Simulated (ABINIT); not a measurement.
# Run report: Al2Pt, phonons q calculation (part 1 of 4)

The run: phonons q calculation of Al2Pt (Fm-3m, 3 atoms in the cell). Method and program: Kohn-Sham DFT of a periodic cell, LDA, JTH PAW LDA v2.0, no spin polarisation (ABINIT 10.8.3).

The structure derives from an entry of the Crystallography Open Database.

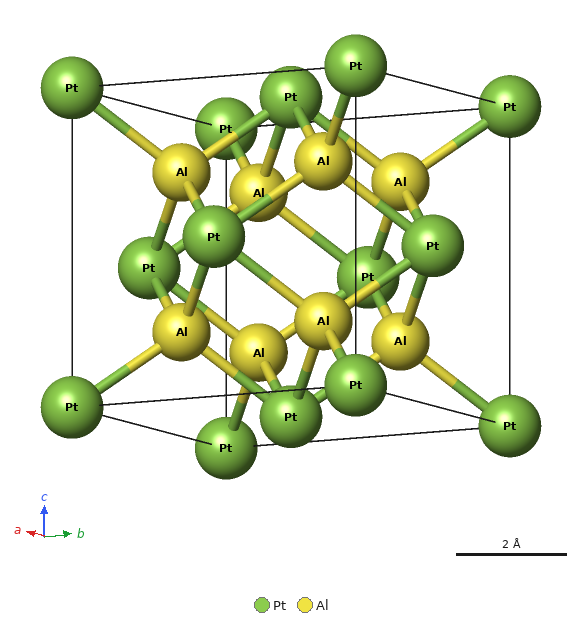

**Figure 1.** The input geometry (ball-and-stick view of the cell 4 times as large as that of the calculation, set on its symmetry axes, seen at an oblique angle). Near neighbours in the crystal (not all of them lie inside the picture): Pt has 8 Al at 2.56 Å; Al has 4 Pt at 2.56 Å.

### Input file
```
# Datasets
ndtset 3

# Pseudopotentials
pp_dirpath "./"
pseudos "Pt.LDA_PW-JTH.xml, Al.LDA_PW-JTH.xml"

# Structure
acell 3*1.0
rprim
     0.0000000000     5.5841406983     5.5841406983
     5.5841406983     0.0000000000     5.5841406983
     5.5841406983     5.5841406983     0.0000000000
ntypat 2
znucl 78 13
natom 3
typat 1 2 2
xred
            0.0            0.0            0.0
            3/4            3/4            3/4
            1/4            1/4            1/4

# Plane-wave basis
ecut 12.0
pawecutdg 24.0

# k points
ngkpt 8 8 8
nshiftk 1
shiftk 0.0 0.0 0.0

# Exchange and correlation
ixc 7

# Bands and occupations
nband 16
occopt 6
tsmear 0.1 eV

# SCF cycle
nstep 80

# Output
prteig 0
prtebands 0
prtwf 0
prtden 0
prtpot 0

# Dataset 1: ground state
kptopt1 1
tolvrs1 1.0e-11
prtwf1 1
tolwfr1 1.0e-14
nbdbuf1 4
nline1 6

# Dataset 2: atomic displacements at q = 0.375 0.375 0.75
rfphon2 1
rfatpol2 1 3
rfdir2 1 1 1
getwfk2 1
kptopt2 3
nqpt2 1
qpt2 3/8 3/8 3/4
tolvrs2 1.0e-8

# Dataset 3: atomic displacements at q = 0.5 0.5 0.5
rfphon3 1
rfatpol3 1 3
rfdir3 1 1 1
getwfk3 1
kptopt3 3
nqpt3 1
qpt3 1/2 1/2 1/2
tolvrs3 1.0e-8
```

Hardware: 1 thread of Intel Xeon @ 2.90GHz (Ice Lake), 32 GiB of memory available, shared host.

Command:
```bash
abinit run.abi > log 2>&1
```

### The program's output
```
.Version 10.8.3 of ABINIT
 DATASET    1 : space group Fm -3 m (#225); Bravais cF (face-center cubic)
================================================================================
 Values of the parameters that define the memory need for DATASET  1.
     intxc =       0    ionmov =       0      iscf =      17    lmnmax =      18
     lnmax =       6     mgfft =      27  mpssoang =       3    mqgrid =    3001
     natom =       3  nloc_mem =       2    nspden =       1   nspinor =       1
    nsppol =       1      nsym =      48    n1xccc =       1    ntypat =       2
    occopt =       6   xclevel =       1
       mpw =         700          nfft =       19683          nkpt =          29
 PAW method is used; the additional fine FFT grid is defined by:
   mgfftf=        36    nfftf =     46656
================================================================================
================================================================================

 DATASET    2 : space group Fm -3 m (#225); Bravais cF (face-center cubic)
================================================================================
 Values of the parameters that define the memory need for DATASET  2 (RF).
     intxc =       0      iscf =       7    lmnmax =      18     lnmax =       6
     mgfft =      30  mpssoang =       3    mqgrid =    3001     natom =       3
  nloc_mem =       2    nspden =       1   nspinor =       1    nsppol =       1
      nsym =      48    n1xccc =       1    ntypat =       2    occopt =       6
   xclevel =       1
      nfft =       27000          nkpt =         512
================================================================================
================================================================================

 DATASET    3 : space group Fm -3 m (#225); Bravais cF (face-center cubic)
================================================================================
 Values of the parameters that define the memory need for DATASET  3 (RF).
     intxc =       0      iscf =       7    lmnmax =      18     lnmax =       6
     mgfft =      27  mpssoang =       3    mqgrid =    3001     natom =       3
  nloc_mem =       2    nspden =       1   nspinor =       1    nsppol =       1
      nsym =      48    n1xccc =       1    ntypat =       2    occopt =       6
   xclevel =       1
      nfft =       19683          nkpt =         512
================================================================================
================================================================================

--------------------------------------------------------------------------------
------------- Echo of variables that govern the present computation ------------
--------------------------------------------------------------------------------
 -outvars: echo values of preprocessed input variables --------
            acell      1.0000000000E+00  1.0000000000E+00  1.0000000000E+00 Bohr
              amu      1.95080000E+02  2.69815390E+01
             ecut      1.20000000E+01 Hartree
           getwfk1          0
           getwfk2          1
           getwfk3          1
             iscf1         17
             iscf2          7
             iscf3          7
                       outvar_i_n : Printing only first  50 k-points.
              ixc           7
           jdtset        1    2    3
                       outvar_i_n : Printing only first  50 k-points.
           kptopt1          1
           kptopt2          3
           kptopt3          3
         kptrlatt        8    0    0      0    8    0      0    0    8
          kptrlen      6.31773401E+01
            natom           3
            nband1         16
            nband2         16
            nband3         16
           nbdbuf1          4
           nbdbuf2          2
           nbdbuf3          2
           ndtset           3
            ngfft1         27      27      27
            ngfft2         30      30      30
            ngfft3         27      27      27
          ngfftdg1         36      36      36
          ngfftdg2         40      40      40
          ngfftdg3         36      36      36
             nkpt1         29
             nkpt2        512
             nkpt3        512
            nline1          6
            nline2          4
            nline3          4
             nqpt1          0
             nqpt2          1
             nqpt3          1
            nstep          80
             nsym          48
           ntypat           2
                       prtocc : prtvol=0, do not print more k-points.
                       prtocc : prtvol=0, do not print more k-points.
           occopt           6
        optdriver1          0
        optdriver2          1
        optdriver3          1
        pawecutdg      2.40000000E+01 Hartree
           prtden           0
        prtebands           0
           prteig           0
            prtwf1          1
            prtwf2          0
            prtwf3          0
              qpt1     0.00000000E+00  0.00000000E+00  0.00000000E+00
              qpt2     3.75000000E-01  3.75000000E-01  7.50000000E-01
              qpt3     5.00000000E-01  5.00000000E-01  5.00000000E-01
           rfphon1          0
           rfphon2          1
           rfphon3          1
            rprim      0.0000000000E+00  5.5841406983E+00  5.5841406983E+00
                       5.5841406983E+00  0.0000000000E+00  5.5841406983E+00
                       5.5841406983E+00  5.5841406983E+00  0.0000000000E+00
          spgroup         225
           tolvrs1     1.00000000E-11
           tolvrs2     1.00000000E-08
           tolvrs3     1.00000000E-08
           tolwfr1     1.00000000E-14
           tolwfr2     0.00000000E+00
           tolwfr3     0.00000000E+00
           tsmear      3.67493222E-03 Hartree
            typat      1  2  2
           useylm           1
                       outvars : Printing only first  50 k-points.
           xangst      0.0000000000E+00  0.0000000000E+00  0.0000000000E+00
                       4.4324999970E+00  4.4324999970E+00  4.4324999970E+00
                       1.4774999990E+00  1.4774999990E+00  1.4774999990E+00
            xcart      0.0000000000E+00  0.0000000000E+00  0.0000000000E+00
                       8.3762110474E+00  8.3762110474E+00  8.3762110474E+00
                       2.7920703491E+00  2.7920703491E+00  2.7920703492E+00
             xred      0.0000000000E+00  0.0000000000E+00  0.0000000000E+00
                       7.5000000000E-01  7.5000000000E-01  7.5000000000E-01
                       2.5000000000E-01  2.5000000000E-01  2.5000000000E-01
            znucl       78.00000   13.00000

================================================================================

 chkinp: Checking input parameters for consistency, jdtset=   1.

 chkinp: Checking input parameters for consistency, jdtset=   2.

 chkinp: Checking input parameters for consistency, jdtset=   3.

================================================================================
== DATASET  1 ==================================================================

--- !DatasetInfo
iteration_state: {dtset: 1, }
dimensions: {natom: 3, nkpt: 29, mband: 16, nsppol: 1, nspinor: 1, nspden: 1, mpw: 700, }
cutoff_energies: {ecut:  12.0, pawecutdg:  24.0, }
electrons: {nelect:   1.60000000E+01, charge:   0.00000000E+00, occopt:   6.00000000E+00, tsmear:   3.67493222E-03, }
meta: {optdriver: 0, ionmov: 0, optcell: 0, iscf: 17, paral_kgb: 0, }
...

 Exchange-correlation functional for the present dataset will be:
  LDA: Perdew-Wang 92 LSD fit to Ceperley-Alder data - ixc=7
  J.P.Perdew and Y.Wang, PRB 45, 13244 (1992)

 Real(R)+Recip(G) space primitive vectors, cartesian coordinates (Bohr,Bohr^-1):
 R(1)=  0.0000000  5.5841407  5.5841407  G(1)= -0.0895393  0.0895393  0.0895393
 R(2)=  5.5841407  0.0000000  5.5841407  G(2)=  0.0895393 -0.0895393  0.0895393
 R(3)=  5.5841407  5.5841407  0.0000000  G(3)=  0.0895393  0.0895393 -0.0895393
 Unit cell volume ucvol=  3.4825636E+02 bohr^3
 Angles (23,13,12)=  6.00000000E+01  6.00000000E+01  6.00000000E+01 degrees

 Coarse grid specifications (used for wave-functions):

 getcut: wavevector=  0.0000  0.0000  0.0000  ngfft=  27  27  27
         ecut(hartree)=     12.000   => boxcut(ratio)=   2.11440

 Fine grid specifications (used for densities):

 getcut: wavevector=  0.0000  0.0000  0.0000  ngfft=  36  36  36
         ecut(hartree)=     24.000   => boxcut(ratio)=   2.06709

--- Pseudopotential description ------------------------------------------------
- pspini: atom type   1  psp file is ./Pt.LDA_PW-JTH.xml
 Pseudopotential format is: paw10
 basis_size (lnmax)=  6 (lmn_size= 18), orbitals=   0   0   1   1   2   2
 Spheres core radius: rc_sph= 2.51621648
 Shapefunction is SIN type: shapef(r)=[sin(pi*r/rshp)/(pi*r/rshp)]**2
 Radius for shape functions =  2.25451594
 Compensation charge density is not taken into account in XC energy/potential

- pspini: atom type   2  psp file is ./Al.LDA_PW-JTH.xml
 Pseudopotential format is: paw10
 basis_size (lnmax)=  4 (lmn_size=  8), orbitals=   0   0   1   1
 Spheres core radius: rc_sph= 1.90363307
 Shapefunction is SIN type: shapef(r)=[sin(pi*r/rshp)/(pi*r/rshp)]**2
 Radius for shape functions =  1.60786206
 Compensation charge density is not taken into account in XC energy/potential

   3.43748645E+02                                ecore*ucvol(ha*bohr**3)
--------------------------------------------------------------------------------

================================================================================

--- !BeginCycle
iteration_state: {dtset: 1, }
solver: {iscf: 17, nstep: 80, nline: 6, wfoptalg: 10, }
tolerances: {tolwfr: 1.00E-14, tolvrs: 1.00E-11, }
...

     iter   Etot(hartree)      deltaE(h)  residm     nres2
 ETOT  1  -31.430342850954    -3.143E+01 1.883E-01 8.491E+00
 ETOT  2  -31.631399543159    -2.011E-01 7.017E-04 7.869E+00
 ETOT  3  -31.538467350101     9.293E-02 5.022E-03 2.054E-01
 ETOT  4  -31.547913870619    -9.447E-03 4.166E-05 1.382E-01
 ETOT  5  -31.548128363880    -2.145E-04 4.914E-06 1.012E-01
 ETOT  6  -31.547671674613     4.567E-04 2.071E-05 6.951E-03
 ETOT  7  -31.547685487302    -1.381E-05 7.232E-07 5.278E-04
 ETOT  8  -31.547696025403    -1.054E-05 5.325E-08 8.758E-04
 ETOT  9  -31.547692807779     3.218E-06 6.800E-08 9.995E-05
 ETOT 10  -31.547692555098     2.527E-07 1.281E-08 1.191E-06
 ETOT 11  -31.547692660701    -1.056E-07 5.204E-10 8.207E-07
 ETOT 12  -31.547692657399     3.302E-09 1.244E-10 2.474E-08
 ETOT 13  -31.547692658361    -9.622E-10 8.399E-12 2.523E-08
 ETOT 14  -31.547692658244     1.176E-10 1.103E-12 1.082E-08
 ETOT 15  -31.547692658198     4.526E-11 2.173E-12 4.168E-10
 ETOT 16  -31.547692658208    -9.720E-12 5.224E-14 1.063E-09
 ETOT 17  -31.547692658203     4.647E-12 1.396E-13 1.162E-10
 ETOT 18  -31.547692658204    -2.309E-13 3.610E-14 2.802E-11
 ETOT 19  -31.547692658204    -4.192E-13 9.909E-15 1.234E-11
 ETOT 20  -31.547692658204     2.451E-13 9.984E-15 8.715E-13

 At SCF step   20  max residual=  9.98E-15 < tolwfr=  1.00E-14 AND nres2   =  8.72E-13 < tolvrs=  1.00E-11 =>converged.

 Cartesian components of stress tensor (hartree/bohr^3)
  sigma(1 1)=  1.70137558E-04  sigma(3 2)=  0.00000000E+00
  sigma(2 2)=  1.70137558E-04  sigma(3 1)=  0.00000000E+00
  sigma(3 3)=  1.70137558E-04  sigma(2 1)=  0.00000000E+00

--- !ResultsGS
iteration_state: {dtset: 1, }
comment   : Summary of ground state results
lattice_vectors:
- [  0.0000000,   5.5841407,   5.5841407, ]
- [  5.5841407,   0.0000000,   5.5841407, ]
- [  5.5841407,   5.5841407,   0.0000000, ]
lattice_lengths: [   7.89717,    7.89717,    7.89717, ]
lattice_angles: [ 60.000,  60.000,  60.000, ] # degrees, (23, 13, 12)
lattice_volume:   3.4825636E+02
convergence: {deltae:  2.451E-13, res2:  8.715E-13, residm:  9.984E-15, diffor: null, }
etotal    :  -3.15476927E+01
entropy   :   0.00000000E+00
fermie    :   2.85155893E-01
cartesian_stress_tensor: # hartree/bohr^3
- [  1.70137558E-04,   0.00000000E+00,   0.00000000E+00, ]
- [  0.00000000E+00,   1.70137558E-04,   0.00000000E+00, ]
- [  0.00000000E+00,   0.00000000E+00,   1.70137558E-04, ]
pressure_GPa:  -5.0056E+00
xred      :
- [  0.0000E+00,   0.0000E+00,   0.0000E+00, Pt]
- [  7.5000E-01,   7.5000E-01,   7.5000E-01, Al]
- [  2.5000E-01,   2.5000E-01,   2.5000E-01, Al]
cartesian_forces: # hartree/bohr
- [ -0.00000000E+00,  -0.00000000E+00,  -0.00000000E+00, ]
- [ -0.00000000E+00,  -0.00000000E+00,  -0.00000000E+00, ]
- [ -0.00000000E+00,  -0.00000000E+00,  -0.00000000E+00, ]
force_length_stats: {min:   0.00000000E+00, max:   0.00000000E+00, mean:   0.00000000E+00, }
...

 Integrated electronic density in atomic spheres:
 ------------------------------------------------
 Atom  Sphere_radius  Integrated_density
    1        2.51622          8.84777359
    2        1.90363          0.77618897
    3        1.90363          0.77618897

================================================================================

 ----iterations are completed or convergence reached----

 Mean square residual over all n,k,spin=   59.732E-16; max=  99.840E-16
 reduced coordinates (array xred) for    3 atoms
       0.000000000000      0.000000000000      0.000000000000
       0.750000000000      0.750000000000      0.750000000000
       0.250000000000      0.250000000000      0.250000000000
 rms dE/dt=  0.0000E+00; max dE/dt=  0.0000E+00; dE/dt below (all hartree)
    1       0.000000000000      0.000000000000      0.000000000000
    2       0.000000000000      0.000000000000      0.000000000000
    3       0.000000000000      0.000000000000      0.000000000000

 cartesian coordinates (angstrom) at end:
    1      0.00000000000000     0.00000000000000     0.00000000000000
    2      4.43249999701743     4.43249999701743     4.43249999701743
    3      1.47749999900581     1.47749999900581     1.47749999900581

 cartesian forces (hartree/bohr) at end:
    1     -0.00000000000000    -0.00000000000000    -0.00000000000000
    2     -0.00000000000000    -0.00000000000000    -0.00000000000000
    3     -0.00000000000000    -0.00000000000000    -0.00000000000000
 frms,max,avg= 0.0000000E+00 0.0000000E+00   0.000E+00  0.000E+00  0.000E+00 h/b
```

Timing: the ABINIT run behind this took 28 min of wall time on one thread of Intel Xeon Platinum 8375C (Ice Lake). The machine was shared with other jobs.
